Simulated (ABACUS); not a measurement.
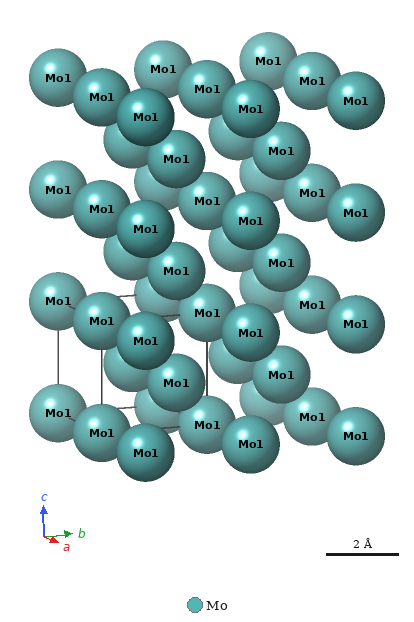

The input geometry (spheres-only view of the cell 2 times as large as that of the calculation, set on its symmetry axes, repeated 2 × 2 × 3, seen slightly off an axis; atoms are numbered from 1 in the order of the input).

**Run report: Mo, band-structure run**

System: Mo (Im-3m, 1 atom in the cell).
Method: Kohn-Sham DFT of a periodic cell, MS2, SG15 ONCV 1.2 PBE, no spin polarisation (ABACUS 3.10.1).

The structure derives from a Materials Project entry. It belongs to a series of runs on one base structure; here: bands on the converged density.

**The input**
```
INPUT_PARAMETERS
suffix              Mo
calculation         nscf
basis_type          pw
pseudo_dir          ./
symmetry            -1
dft_functional      MGGA_X_MS2+GGA_C_REGTPSS
ecutwfc             94.0
pseudo_rcut         10
nspin               1
nbands              17
ks_solver           dav
smearing_method     fd
smearing_sigma      0.00367493
scf_thr             1e-08
scf_nmax            100
mixing_type         broyden
mixing_beta         0.7
mixing_tau          1
init_chg            file
pw_diag_thr         1e-07
out_band            1
kpar                4
```

**File STRU**
```
ATOMIC_SPECIES
Mo 95.9500 Mo_ONCV_PBE-1.2.upf

LATTICE_CONSTANT
1.8897261246

LATTICE_VECTORS
2.7432376100 0.0000000000 0.0000000000
-0.9144125365 2.5863492220 0.0000000000
-0.9144125365 -1.2931746106 2.2398441295

ATOMIC_POSITIONS
Direct

Mo
0.0
1
0.0000000000 0.0000000000 0.0000000000 1 1 1
```

**File KPT**
```
K_POINTS
8
Line
0.00000000 0.00000000 0.00000000 10 // G
0.50000000 -0.50000000 0.50000000 10 // H
0.00000000 0.00000000 0.50000000 10 // N
0.00000000 0.00000000 0.00000000 10 // G
0.25000000 0.25000000 0.25000000 10 // P
0.50000000 -0.50000000 0.50000000 1 // H
0.25000000 0.25000000 0.25000000 10 // P
0.00000000 0.00000000 0.50000000 1 // N
```

Run on 4 threads of Intel Xeon (Sapphire Rapids), 16 GiB of memory available, shared host.

Launch command:
```bash
OMP_NUM_THREADS=1 mpirun -np 4 abacus > log
```

**Output**
```
ABACUS v3.10.1

               Atomic-orbital Based Ab-initio Computation at UStc

 ------------------------------------------------------------------------------------

 READING GENERAL INFORMATION
                           global_out_dir = OUT.Mo/
                           global_in_card = INPUT
                               pseudo_dir = ./
                              orbital_dir =
                                    DSIZE = 4
                                    GSIZE = 1

 READING UNITCELL INFORMATION
                                    ntype = 1
                  lattice constant (Bohr) = 1.88973
              lattice constant (Angstrom) = 1

 READING ATOM TYPE 1
                               atom label = Mo
                      L=0, number of zeta = 1
                      L=1, number of zeta = 1
                      L=2, number of zeta = 1
             number of atom for this type = 1

                        TOTAL ATOM NUMBER = 1
DIRECT COORDINATES
    atom                   x                   y                   z     mag                  vx                  vy                  vz
taud_Mo1            0.0000000000        0.0000000000        0.0000000000  0.0000        0.0000000000        0.0000000000        0.0000000000

                          Volume (Bohr^3) = 107.242
                             Volume (A^3) = 15.8916

 Lattice vectors: (Cartesian coordinate: in unit of a_0)
             +2.74324                  +0                  +0
            -0.914413            +2.58635                  +0
            -0.914413            -1.29317            +2.23984
 Reciprocal vectors: (Cartesian coordinate: in unit of 2 pi/a_0)
            +0.364533           +0.128882            +0.22323
                   -0           +0.386645            +0.22323
                   +0                  -0            +0.44646
 The esolver type has been set to : ksdft_pw

                PAO radial cut off (Bohr) = 10

 Read in pseudopotential file is Mo_ONCV_PBE-1.2.upf
                     pseudopotential type = NC
          exchange-correlation functional = PBE
                 nonlocal core correction = 0
                        valence electrons = 14
                                     lmax = 2
                           number of zeta = 0
                     number of projectors = 6
                           L of projector = 0
                           L of projector = 0
                           L of projector = 1
                           L of projector = 1
                           L of projector = 2
                           L of projector = 2
 XC functional updated to : MGGA_X_MS2+GGA_C_REGTPSS
          exchange-correlation functional = MGGA_X_MS2+GGA_C_REGTPSS
     initial pseudo atomic orbital number = 0

 SETUP THE ELECTRONS NUMBER
            electron number of element Mo = 14
      total electron number of element Mo = 14
            AUTOSET number of electrons:  = 14
                           occupied bands = 7
                                   NBANDS = 17
                                   NLOCAL = 9

%%%%%%%%%%%%%%%%%%%%%%%%%%%%%%%%%%%%%%%%%%%%%%%%%%%%%%%%%%%%%%%%%%%%%%%%%%%%%%%%%%%%%%%%%%%%%%%%%%%%%%%%%%
 Warning: the number of valence electrons in pseudopotential > 6 for Mo: [Kr] 4d5 5s1
 Pseudopotentials with additional electrons can yield (more) accurate outcomes, but may be less efficient.
 If you're confident that your chosen pseudopotential is appropriate, you can safely ignore this warning.
%%%%%%%%%%%%%%%%%%%%%%%%%%%%%%%%%%%%%%%%%%%%%%%%%%%%%%%%%%%%%%%%%%%%%%%%%%%%%%%%%%%%%%%%%%%%%%%%%%%%%%%%%%

 SETUP THE PLANE WAVE BASIS
 energy cutoff for charge/potential (unit:Ry) = 376
            fft grid for charge/potential = [ 32, 32, 32 ]
                        fft grid division = [ 1, 1, 1 ]
        big fft grid for charge/potential = [ 32, 32, 32 ]
                                     nbxx = 32768
                                     nrxx = 32768

 SETUP PLANE WAVES FOR CHARGE/POTENTIAL
                    number of plane waves = 13115
                         number of sticks = 749

 PARALLEL PW FOR CHARGE/POTENTIAL
     PROC   COLUMNS(POT)             PW
        1            749          13115
 --------------- sum -------------------
        1            749          13115
                            number of |g| = 200
                                  max |g| = 33.8855
                                  min |g| = 0

----------- Double Check Mixing Parameters Begin ------------
mixing_type: broyden
mixing_beta: 0.7
mixing_gg0: 1
mixing_gg0_min: 0.1
mixing_ndim: 8
----------- Double Check Mixing Parameters End ------------

 SETUP K-POINTS
                                    nspin = 1
                                   nkstot = 62
K-POINTS DIRECT COORDINATES
 KPOINTS    DIRECT_X    DIRECT_Y    DIRECT_Z  WEIGHT
       1  0.00000000  0.00000000  0.00000000  1.0000
       2  0.05000000 -0.05000000  0.05000000  1.0000
       3  0.10000000 -0.10000000  0.10000000  1.0000
       4  0.15000000 -0.15000000  0.15000000  1.0000
       5  0.20000000 -0.20000000  0.20000000  1.0000
       6  0.25000000 -0.25000000  0.25000000  1.0000
       7  0.30000000 -0.30000000  0.30000000  1.0000
       8  0.35000000 -0.35000000  0.35000000  1.0000
       9  0.40000000 -0.40000000  0.40000000  1.0000
      10  0.45000000 -0.45000000  0.45000000  1.0000
      11  0.50000000 -0.50000000  0.50000000  1.0000
      12  0.45000000 -0.45000000  0.50000000  1.0000
      13  0.40000000 -0.40000000  0.50000000  1.0000
      14  0.35000000 -0.35000000  0.50000000  1.0000
      15  0.30000000 -0.30000000  0.50000000  1.0000
      16  0.25000000 -0.25000000  0.50000000  1.0000
      17  0.20000000 -0.20000000  0.50000000  1.0000
      18  0.15000000 -0.15000000  0.50000000  1.0000
      19  0.10000000 -0.10000000  0.50000000  1.0000
      20  0.05000000 -0.05000000  0.50000000  1.0000
      21  0.00000000  0.00000000  0.50000000  1.0000
      22  0.00000000  0.00000000  0.45000000  1.0000
      23  0.00000000  0.00000000  0.40000000  1.0000
      24  0.00000000  0.00000000  0.35000000  1.0000
      25  0.00000000  0.00000000  0.30000000  1.0000
      26  0.00000000  0.00000000  0.25000000  1.0000
      27  0.00000000  0.00000000  0.20000000  1.0000
      28  0.00000000  0.00000000  0.15000000  1.0000
      29  0.00000000  0.00000000  0.10000000  1.0000
      30  0.00000000  0.00000000  0.05000000  1.0000
[... 32 further k points ...]

           k-point number in this process = 16
       minimum distributed K point number = 15

[... K-POINTS CARTESIAN COORDINATES: 16 rows ...]

[... K-POINTS DIRECT COORDINATES: 16 rows ...]

 SETUP PLANE WAVES FOR WAVE FUNCTIONS
     energy cutoff for wavefunc (unit:Ry) = 94
              fft grid for wave functions = [ 32, 32, 32 ]
                    number of plane waves = 2243
                         number of sticks = 229

 PARALLEL PW FOR WAVE FUNCTIONS
     PROC   COLUMNS(POT)             PW
        1            229           2243
 --------------- sum -------------------
        1            229           2243

 SETUP NONLOCAL PSEUDOPOTENTIALS IN PLANE WAVE BASIS
 Mo non-local projectors:
 projector 1 L=0
 projector 2 L=0
 projector 3 L=1
 projector 4 L=1
 projector 5 L=2
 projector 6 L=2
      TOTAL NUMBER OF NONLOCAL PROJECTORS = 18

 Init Non-Local PseudoPotential table :
 Init Non-Local-Pseudopotential done.

                                     npwx = 1686

 -------------------------------------------
 NONSELF-CONSISTENT
 -------------------------------------------
                                 init_chg = file
 try to read charge from file
 Read in the charge density: OUT.Mo//Mo-CHARGE-DENSITY.restart
 try to read kinetic energy density from file
 Read in the kinetic energy density: OUT.Mo//Mo-TAU-DENSITY.restart

 PW ALGORITHM --------------- ION=   1  ELEC=   1--------------------------------
 k(1/62) Iter steps (avg)=16 threshold=1e-07
 k(2/62) Iter steps (avg)=17 threshold=1e-07
 k(3/62) Iter steps (avg)=14 threshold=1e-07
 k(4/62) Iter steps (avg)=16 threshold=1e-07
 k(5/62) Iter steps (avg)=27 threshold=1e-07
 k(6/62) Iter steps (avg)=18 threshold=1e-07
 k(7/62) Iter steps (avg)=21 threshold=1e-07
 k(8/62) Iter steps (avg)=14 threshold=1e-07
 k(9/62) Iter steps (avg)=16 threshold=1e-07
 k(10/62) Iter steps (avg)=21 threshold=1e-07
 k(11/62) Iter steps (avg)=15 threshold=1e-07
 k(12/62) Iter steps (avg)=31 threshold=1e-07
 k(13/62) Iter steps (avg)=24 threshold=1e-07
 k(14/62) Iter steps (avg)=18 threshold=1e-07
 k(15/62) Iter steps (avg)=17 threshold=1e-07
 k(16/62) Iter steps (avg)=16 threshold=1e-07
[... levels at 16 k points of this process ...]

 Density error is 0.00000000000
                          Error Threshold = 1.00000000000e-07
----------------------------------------------------------
     Energy           Rydberg                 eV
----------------------------------------------------------
 E_KohnSham     -135.8206127897      -1847.9342397922
 E_KS(sigma->0) -135.8203719705      -1847.9309632787
 E_Harris       -135.8206127897      -1847.9342397922
 E_band         -3.1279391318        -42.5577951898
 E_one_elec     -20.1046054390       -273.5371900128
 E_Hartree      17.5560712657        238.8626037072
 E_xc           -14.1105459230       -191.9838264430
 E_Ewald        -119.1610510550      -1621.2692740167
 E_entropy(-TS) -0.0004816384        -0.0065530270
 E_descf        0.0000000000         0.0000000000
 E_exx          0.0000000000         0.0000000000
 E_Fermi        1.7378535025         23.6447099230
----------------------------------------------------------

 charge density convergence is achieved
 final etot is -1847.9342398 eV
 EFERMI = 23.644709923 eV

 STATE ENERGY(eV) AND OCCUPATIONS    NSPIN == 1
 1/16 kpoint (Cartesian) = 0.0000 0.0000 0.0000 (1601 pws)
       1       -41.2553      0.0322581
       2       -13.0665      0.0322581
       3       -13.0665      0.0322581
       4       -13.0665      0.0322581
       5        15.7167      0.0322581
       6        21.9186      0.0322581
       7        21.9186      0.0322581
       8        21.9186      0.0322581
       9        25.7487    1.71304e-20
      10        25.7487    1.71304e-20
      11        38.2725        0.00000
      12        38.2725        0.00000
      13        38.2725        0.00000
      14        49.9709        0.00000
      15        49.9709        0.00000
      16        53.3605        0.00000
      17        53.3605        0.00000

 2/16 kpoint (Cartesian) = 0.018227 -0.012888 0.022323 (1629 pws)
       1       -41.2439      0.0322581
       2       -13.1141      0.0322581
       3       -13.0885      0.0322581
       4       -13.0885      0.0322581
       5        15.9378      0.0322581
       6        21.9025      0.0322581
       7        21.9025      0.0322581
       8        22.0207      0.0322581
       9        25.4081    1.55501e-17
      10        25.8652    1.66721e-21
      11        38.5939        0.00000
      12        38.6538        0.00000
      13        38.6538        0.00000
      14        47.6102        0.00000
      15        50.3490        0.00000
      16        53.0657        0.00000
      17        53.0657        0.00000

 3/16 kpoint (Cartesian) = 0.036453 -0.025776 0.044646 (1625 pws)
       1       -41.2110      0.0322581
       2       -13.2444      0.0322581
       3       -13.1529      0.0322581
       4       -13.1529      0.0322581
       5        16.5662      0.0322581
       6        21.8887      0.0322581
       7        21.8887      0.0322581
       8        22.3234      0.0322581
       9        24.5226    7.65063e-10
      10        26.1891    2.56239e-24
      11        39.4083        0.00000
      12        39.7337        0.00000
      13        39.7337        0.00000
      14        44.2358        0.00000
      15        51.4904        0.00000
      16        52.0103        0.00000
      17        52.0103        0.00000

 4/16 kpoint (Cartesian) = 0.054680 -0.038665 0.066969 (1641 pws)
       1       -41.1609      0.0322581
       2       -13.4249      0.0322581
       3       -13.2540      0.0322581
       4       -13.2540      0.0322581
       5        17.4955      0.0322581
       6        21.9581      0.0322581
       7        21.9581      0.0322581
       8        22.8153      0.0322581
       9        23.3565      0.0321572
      10        26.6343    3.48185e-28
      11        40.4342        0.00000
      12        41.2938        0.00000
      13        41.2938        0.00000
      14        41.2976        0.00000
      15        50.2238        0.00000
      16        50.2238        0.00000
      17        53.3899        0.00000

 5/16 kpoint (Cartesian) = 0.072907 -0.051553 0.089292 (1641 pws)
       1       -41.0998      0.0322581
       2       -13.6152      0.0322581
       3       -13.3826      0.0322581
       4       -13.3826      0.0322581
       5        18.5353      0.0322581
       6        22.1254      0.0322581
       7        22.1962      0.0322581
       8        22.1962      0.0322581
       9        23.4753      0.0312042
      10        27.0555    7.63829e-32
      11        39.2876        0.00000
      12        41.4742        0.00000
      13        42.6703        0.00000
      14        42.6703        0.00000
      15        48.6225        0.00000
      16        48.6225        0.00000
      17        54.9862        0.00000

 6/16 kpoint (Cartesian) = 0.091133 -0.064441 0.11161 (1681 pws)
       1       -41.0346      0.0322581
       2       -13.7804      0.0322581
       3       -13.5268      0.0322581
       4       -13.5268      0.0322581
       5        19.3820      0.0322581
       6        20.9632      0.0322581
       7        22.6658      0.0322581
       8        22.6658      0.0322581
       9        24.2696    1.20574e-07
      10        27.3898    9.53007e-35
      11        38.5720        0.00000
      12        42.1732        0.00000
      13        42.1732        0.00000
      14        42.4447        0.00000
      15        49.1303        0.00000
      16        49.1303        0.00000
      17        53.2084        0.00000

[... levels at 10 further k points ...]

 --------------------------------------------
 !FINAL_ETOT_IS -1847.934239792181 eV
 --------------------------------------------

 Output bands in file: OUT.Mo/BANDS_1.dat
```

**Summary**

```tsv
quantity	value
outcome	converged
space group (tolerance 0.01 Å)	Im-3m (229)
electrons treated	14
Fermi energy of the self-consistent step	23.281 eV
wall time	5.6 s (CPU time 22 s)
peak memory	0.36 GiB
```
